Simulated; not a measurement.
## TaN: band-structure calculation

- system: TaN (P6₃mc, 4 atoms in the cell)
- method: DFT PBE, spin-orbit coupling, plane waves, PAW

The structure derives from an entry of the Crystallography Open Database. Figures and captions count atoms from 1; the log counts them from 0 in places.

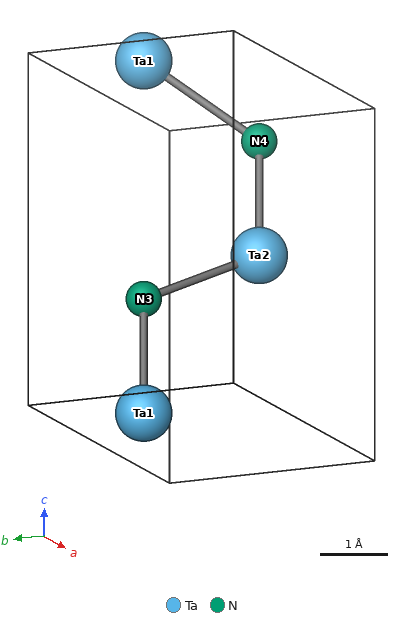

**Figure 1.** The input geometry (ball-and-stick view of the cell of the calculation, seen at an oblique angle; atoms are numbered from 1 in the order of the input). Near neighbours in the crystal (not all of them lie inside the picture): Ta has 4 N at 1.98 to 2.11 Å; N has 4 Ta at 1.98 to 2.11 Å.

## Summary

| quantity | value |
| --- | --- |
| outcome | converged |
| space group (tolerance 0.01 Å) | P6₃mc (186) |
| electrons treated | 36 |
| free energy | −20680.6508 eV |
| Fermi energy | 16.261 eV |
| gap on the k-point mesh | none (metallic) |
| net moment of the cell | 0.00 μB |
| integrated absolute moment | 0.00 μB |
| pressure | −0.30 GPa |
| largest force (length of the vector) | 0.027 eV/Å |
| hardware | 1 thread of AMD EPYC (Zen 5), 32 GiB of memory available, shared host |
| wall time | 42 s |
| peak memory | 0.91 GiB |

## Input
```yaml
crystal:
  lattice:
    - [3.1518925591, 0.0, 0.0]
    - [-1.5759462796, 2.7296190262, 0.0]
    - [0.0, 0.0, 6.1049970105]
  atoms:
    - { symbol: Ta, position: [0.3333333333, 0.6666666667, 0.0305473924] }
    - { symbol: Ta, position: [0.6666666667, 0.3333333333, 0.5305473924] }
    - { symbol: "N", position: [0.3333333333, 0.6666666667, 0.3544526076] }
    - { symbol: "N", position: [0.6666666667, 0.3333333333, 0.8544526076] }
basis:
  ecutwfc: 420
kpoints:
  mp_grid: { grid: [18, 18, 8] }
  band_path:
    path:
      - [[0.0, 0.0, 0.0], [0.5, 0.0, 0.0], [0.33333333, 0.33333333, 0.0], [0.0, 0.0, 0.0], [0.0, 0.0, 0.5], [0.5, 0.0, 0.5], [0.33333333, 0.33333333, 0.5], [0.0, 0.0, 0.5]]
      - [[0.5, 0.0, 0.5], [0.5, 0.0, 0.0]]
      - [[0.33333333, 0.33333333, 0.5], [0.33333333, 0.33333333, 0.0]]
    npoints: 10
hamiltonian:
  xc: pbe
scf:
  occupations: { method: gaussian, width: 0.1 }
output:
  forces: true
  stress: true
  eigenvalues: true
  populations: true
  dos: { projected: true, de: 0.02 }
  bader: false
  write_density: true
  write_potential: true
  elf: true
  volumetric_format: npy
magnetization:
  noncollinear: true
  spin_orbit: true
```

Launch command:
```bash
dft run input.yaml --threads 1 --pin off --max-ram 2560MiB --backend cpu --events-out ev --progress --plain --runs-dir out
```

## The program's output
```
Engine: dft, x86_64-unknown-linux-gnu
Pseudopotentials: kind: paw_fr
Pseudopotential: Ta, paw_fr, valence charge 13, recommended cutoff 420 eV (normal), Ta.paw#standard-fr
Pseudopotential: N, paw_fr, valence charge 5, recommended cutoff 420 eV (normal), N.paw#standard-fr
Functional definition: PBE
  parameter kappa = 0.804
  parameter beta = 0.06672455060314922
  exchange = pbe_x(kappa = kappa, mu = beta*pi^2/3)
  correlation = pbe_c(beta = beta)
non-collinear run that drives no moment, with spin-orbit: no starting moment large enough to seed its density (crystal.atoms[].spin), no starting occupations that ask for one, no magnetisation constraint and no magnetic field, so the semilocal B_xc is pinned to zero
Crystal: 4 atoms, lattice volume = 52.524 Å³
Basis set: ecut = 420 eV, 1029 PW (Γ), exchange–correlation on 48×48×90 points (8 copies of the dense FFT grid, shifted against one another)
Bands: 44, of which v1, the nominal top of the filled ones, is band 36 counted from 1 (35 counted from 0)
Symmetry: 12 space group operations + 12 with time reversal
Magnetic group: BNS 186.204 (UNI 1434), of the structure as read, at distance tolerance 3.7e-5 Å
k-points: 185 of 2592 (time reversal used)
Projection manifold: j_resolved (fully-relativistic pseudo-atomic orbitals)
Non-local potential: Ta, projectors of the file, l = 0: 3, l = 1: 4, l = 2: 4, l = 3: 2
Non-local potential: N, projectors of the file, l = 0: 2, l = 1: 4, l = 2: 2
PAW form: soft (Blöchl's): semilocal exchange-correlation on the pseudo side does not see the compensation charge
PAW one-centre angular grid: Ta, 590 points (default); XC on 64 Gauss nodes
PAW one-centre angular grid: N, 110 points (default); XC on 64 Gauss nodes
Initial density: superposition of atomic densities (chi_scale 0.1, normalization cell, long waves kept (reshape's long-wave potential 0.00 eV rms))
Initial wavefunctions: pseudopotential atomic-orbital guess
Functional: x = pbe(κ = 0.804, μ = 0.2195149727645171), c = pbe(β = 0.06672455060314922)
SCF iter   1: F=—  HF=-20681.105863 eV  |F-HF|=—  |Δ(HF+E_count)|=         —  Δρ=6.65e-2  dr2=2.40e0  dr2_m=0.00e0 (ungated)  ethr=3.10e-3  |M|=0.00e0 ∫|m|=0.00e0 μB  |m|>n=0.0e0 m-floor=0.0e0 τ_xc=0.0e0  β_m=0.30  ⟨swp⟩=5.2  Hψ=37422  notcnv=0
preconditioner: auto → Kerker (q_TF=auto, 2.562 Å⁻¹)  [metal: Δε(μ)=0.003 eV  Ē_g=8.894 eV  σ=0.100 eV  W_gap=0.02  n_scr=22 (ndim 8)  ℏωp=22.9 eV  f_vac=0.000  D(μ)=0.76/eV (n_scr^D=2)]
spin=Noncollinear: Kerker preconditioning applied to the charge; magnetization (m_x, m_y, m_z) channels mix plain (no charge-response kernel on spin).
SCF iter   2: F=—  HF=-20680.752594 eV  |F-HF|=—  |Δ(HF+E_count)|=   3.53e-1  Δρ=4.09e-2  dr2=7.23e-1  dr2_m=0.00e0 (ungated)  ethr=3.10e-3  |M|=0.00e0 ∫|m|=0.00e0 μB  |m|>n=0.0e0 m-floor=0.0e0 τ_xc=0.0e0  β_m=0.48  ⟨swp⟩=2.0  Hψ=13121  notcnv=0  defer=377
SCF iter   3: F=—  HF=-20680.662037 eV  |F-HF|=—  |Δ(HF+E_count)|=   9.06e-2  Δρ=1.77e-2  dr2=1.07e-1  dr2_m=0.00e0 (ungated)  ethr=2.01e-3  |M|=0.00e0 ∫|m|=0.00e0 μB  |m|>n=0.0e0 m-floor=0.0e0 τ_xc=0.0e0  β_m=0.71  ⟨swp⟩=2.0  Hψ=11536  notcnv=0  defer=486
SCF iter   4: F=—  HF=-20680.650619 eV  |F-HF|=—  |Δ(HF+E_count)|=   1.14e-2  Δρ=2.59e-3  dr2=4.28e-3  dr2_m=0.00e0 (ungated)  ethr=2.98e-4  |M|=0.00e0 ∫|m|=0.00e0 μB  |m|>n=0.0e0 m-floor=0.0e0 τ_xc=0.0e0  β_m=0.86  ⟨swp⟩=2.8  Hψ=13513  notcnv=0  defer=483
SCF iter   5: F=—  HF=-20680.650768 eV  |F-HF|=—  |Δ(HF+E_count)|=   1.48e-4  Δρ=6.55e-4  dr2=2.37e-4  dr2_m=0.00e0 (ungated)  ethr=1.19e-5  |M|=0.00e0 ∫|m|=0.00e0 μB  |m|>n=0.0e0 m-floor=0.0e0 τ_xc=0.0e0  β_m=0.93  ⟨swp⟩=2.0  Hψ=10471  notcnv=0  defer=483
SCF iter   6: F=—  HF=-20680.650787 eV  |F-HF|=—  |Δ(HF+E_count)|=   1.90e-5  Δρ=1.63e-4  dr2=1.58e-5  dr2_m=0.00e0 (ungated)  ethr=6.57e-7  |M|=0.00e0 ∫|m|=0.00e0 μB  |m|>n=0.0e0 m-floor=0.0e0 τ_xc=0.0e0  β_m=0.96  ⟨swp⟩=2.5  Hψ=11345  notcnv=0  defer=483
SCF iter   7: F=—  HF=-20680.650790 eV  |F-HF|=—  |Δ(HF+E_count)|=   3.26e-6  Δρ=2.44e-5  dr2=2.53e-7  dr2_m=0.00e0 (ungated)  ethr=4.39e-8  |M|=0.00e0 ∫|m|=0.00e0 μB  |m|>n=0.0e0 m-floor=0.0e0 τ_xc=0.0e0  β_m=0.98  ⟨swp⟩=2.0  Hψ=10693  notcnv=0  defer=483
SCF iter   8: F=-20680.650790 eV  HF=-20680.650790 eV  |F-HF|=7.06e-10  |Δ(HF+E_count)|=   1.17e-7  Δρ=5.31e-6  dr2=1.92e-8  dr2_m=0.00e0 (ungated)  ethr=2.78e-10  |M|=0.00e0 ∫|m|=0.00e0 μB  |m|>n=0.0e0 m-floor=0.0e0 τ_xc=0.0e0  ⟨swp⟩=14.9  Hψ=56639  notcnv=0
SCF 1 converged in 8 iterations: F = -20680.650790 eV  dr2 = 1.92e-8
  greatest PAW one-centre occupation: 0.999 electrons in one spin orbital (limit 2), on the Ta atom at site 1 (counted from 0), in its partial waves of l = 0
NSCF: frozen V_eff on 93 k-points
SCF converged after 8 iterations
Magnetization: |M| = 0.0000 μB,  M = (+0.0000, +0.0000, +0.0000) μB
Absolute magnetization: 0.0000 μB (∫|m|)
  site 0: m = (+0.0000, +0.0000, +0.0000) μB, |m| = 0.0000 μB  (R = 0.82 Å)
  site 1: m = (+0.0000, +0.0000, +0.0000) μB, |m| = 0.0000 μB  (R = 0.82 Å)
  site 2: m = (+0.0000, +0.0000, +0.0000) μB, |m| = 0.0000 μB  (R = 0.82 Å)
  site 3: m = (+0.0000, +0.0000, +0.0000) μB, |m| = 0.0000 μB  (R = 0.82 Å)
Free energy (F): -20680.650790 eV
Harris-Foulkes:  -20680.650790 eV  (|F-HF|=7.06e-10)
Internal energy: -20680.646825 eV  (E = F + TS)
E sigma→0 (E₀):  -20680.648807 eV
Entropy (-TS):   -0.003965 eV (-0.991 meV/atom)
Fermi energy:    16.261480 eV
--- Per-component energies (eV) ---
  E_band       = -252.520265
  E_kinetic    = 992.094835
  E_local      = -1656.440624  (includes V_loc(G=0)·N_el)
  E_nonlocal   = 113.833274
  E_hartree    = 560.681900
  E_xc         = -555.729001
  E_vxc        = -559.470557  (∫ρ·V_xc dr)
  E_paw        = -17086.995737  (= ΣΔE_a)
  E_vpaw       = -263.901183  (= ΣTr[D̂ρ^β])
  E_aug_tail   = 0.000460  (compensation charges beyond the density's cutoff)
  E_ewald      = -3048.091932
  E_smearing   = -0.003965  (= −TS)
  E_closure    = 0.000000  (closes the sum)
  Σ components = -20680.650790   (vs F -20680.650790, Δ=0.00e0)
--- Forces (eV/Å), atoms counted from 1 ---
  atom   1  Ta     0.00000000    -0.00000000    -0.02717450
  atom   2  Ta    -0.00000000     0.00000000    -0.02717450
  atom   3  N     -0.00000000     0.00000000     0.02720949
  atom   4  N      0.00000000     0.00000000     0.02720949
  max |Σ_I F_I| component: 7.00e-5 eV/Å
--- Stress (GPa, compression-positive) ---
       -0.315141       0.000000       0.000000
        0.000000      -0.315141      -0.000000
        0.000000      -0.000000      -0.284191
  P = ⅓ Tr σ = -0.3048 GPa (-3.048 kbar)
--- Band table (eV; the first three rows and the last of 185) ---
  k-point 0: bands = ["-52.2573", "-52.2573", "-52.2474", "-52.2474", "-25.1499", "-25.1499", "-25.0850", "-25.0850", "-16.7405", "-16.7405", "-16.4288", "-16.4288", "-16.2408", "-16.2408", "-16.2043", "-16.2043", "-0.6449", "-0.6449", "0.8816", "0.8816", "9.0073", "9.0073", "9.3583", "9.3583", "10.9379", "10.9379", "10.9775", "10.9775", "11.7866", "11.7866", "11.8420", "11.8420", "15.4239", "15.4239", "15.5687", "15.5687", "16.3377", "16.3377", "16.5445", "16.5445", "18.3641", "18.3641", "18.6003", "18.6003"]
  k-point 1: bands = ["-52.2569", "-52.2569", "-52.2477", "-52.2477", "-25.1474", "-25.1474", "-25.0875", "-25.0875", "-16.7293", "-16.7293", "-16.4413", "-16.4413", "-16.2395", "-16.2395", "-16.2057", "-16.2057", "-0.5884", "-0.5884", "0.8224", "0.8224", "8.9802", "8.9802", "9.3108", "9.3108", "10.9641", "10.9641", "11.0041", "11.0041", "11.7461", "11.7461", "11.8000", "11.8000", "15.5338", "15.5338", "15.7171", "15.7171", "16.3970", "16.3970", "16.6006", "16.6006", "18.2649", "18.2649", "18.3476", "18.3476"]
  k-point 2: bands = ["-52.2558", "-52.2558", "-52.2488", "-52.2488", "-25.1404", "-25.1404", "-25.0945", "-25.0945", "-16.6969", "-16.6969", "-16.4765", "-16.4765", "-16.2355", "-16.2355", "-16.2096", "-16.2096", "-0.4269", "-0.4269", "0.6541", "0.6541", "8.9278", "8.9278", "9.1917", "9.1917", "11.0407", "11.0407", "11.0814", "11.0814", "11.6355", "11.6355", "11.6861", "11.6861", "15.8246", "15.8246", "16.0749", "16.0749", "16.5699", "16.5699", "16.7641", "16.7641", "17.9728", "17.9728", "18.0182", "18.0182"]
  k-point 184: bands = ["-52.2179", "-52.2179", "-52.2179", "-52.2179", "-25.2457", "-25.2457", "-25.2256", "-25.2256", "-16.7917", "-16.7917", "-16.6670", "-16.6670", "-16.6433", "-16.6433", "-16.5850", "-16.5850", "0.8400", "0.8400", "1.0350", "1.0350", "9.7723", "9.7723", "9.8039", "9.8039", "9.9541", "9.9541", "10.0349", "10.0349", "11.8951", "11.8951", "11.8971", "11.8971", "15.2664", "15.2664", "15.3740", "15.3740", "16.7436", "16.7436", "16.8650", "16.8650", "19.3531", "19.3531", "19.4776", "19.4776"]
--- Löwdin populations: 4 sites ---
  site symbol       q [e]
     0     Ta     12.1953
     1     Ta     12.1953
     2      N      5.6852
     3      N      5.6852
  spilling = 0.006636 (of n_electrons = 36.000000)
```

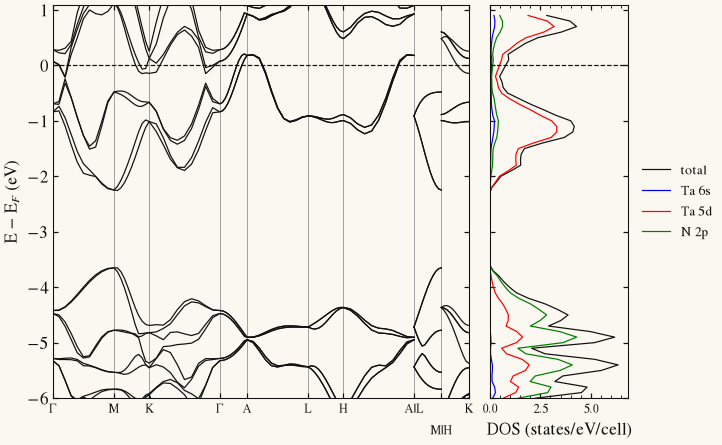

**Figure 2.** Band structure along Γ–M–K–Γ–A–L–H–A|L–M|H–K and density of states (projected on Löwdin-orthogonalised atomic shells), with energies from the Fermi level. Bands cross the Fermi level: a metal at this level of theory.

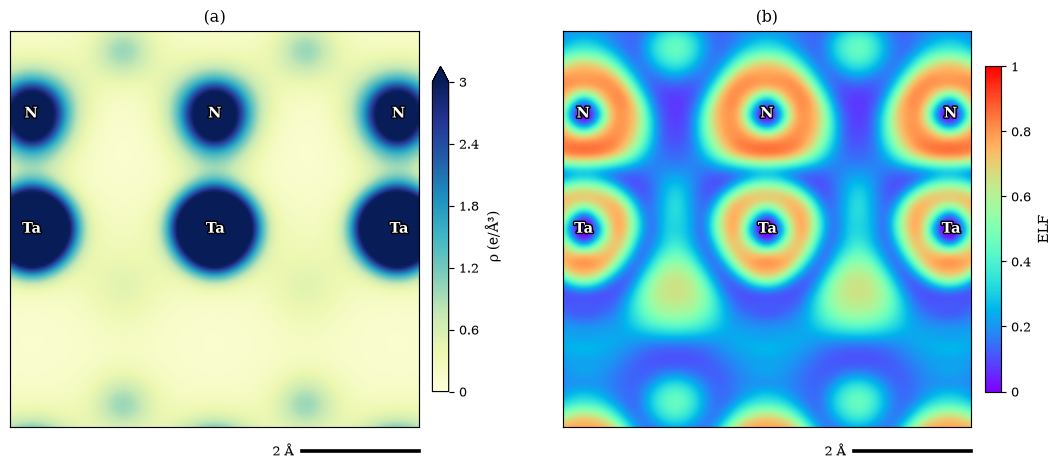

**Figure 3.** (a) valence pseudo-density; (b) electron localisation function on the (010) plane of the conventional cell. Ta–N (1.98 Å): ρ at the midpoint is about 1 e/Å³; the ELF peaks at about 0.85 in the valence shell of N, 0.6 Å from its nucleus, and drops to about 0.30 between the two atoms. Away from the nuclei the density in this plane falls to 0.1 e/Å³ at its lowest. The strong features right at Ta lie inside the PAW spheres (semicore, d or f shells) and say nothing about bonding. Core electrons are frozen (PAW), so the fields are smoothed inside the atomic spheres.

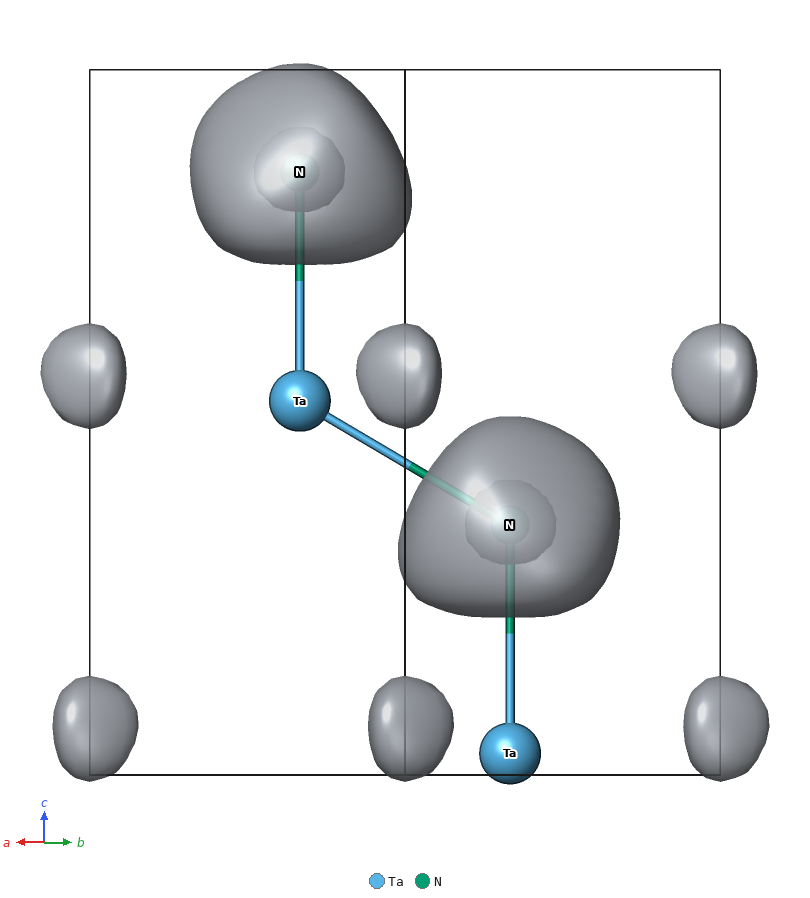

**Figure 4.** Isosurface of the ELF at 0.6 (grey), seen along [110]. Core shells and regions of very low density are left out. Sticks mark near contacts. The outline is the cell set on symmetry axes. Profiles from the grid: Ta–N (1.98 Å): the ELF peaks at about 0.85 in the valence shell of N, 0.6 Å from its nucleus, and drops to about 0.30 between the two atoms. Ta–N (2.11 Å): the ELF is about 0.25 at the midpoint; no shared pair; the contact is polar.
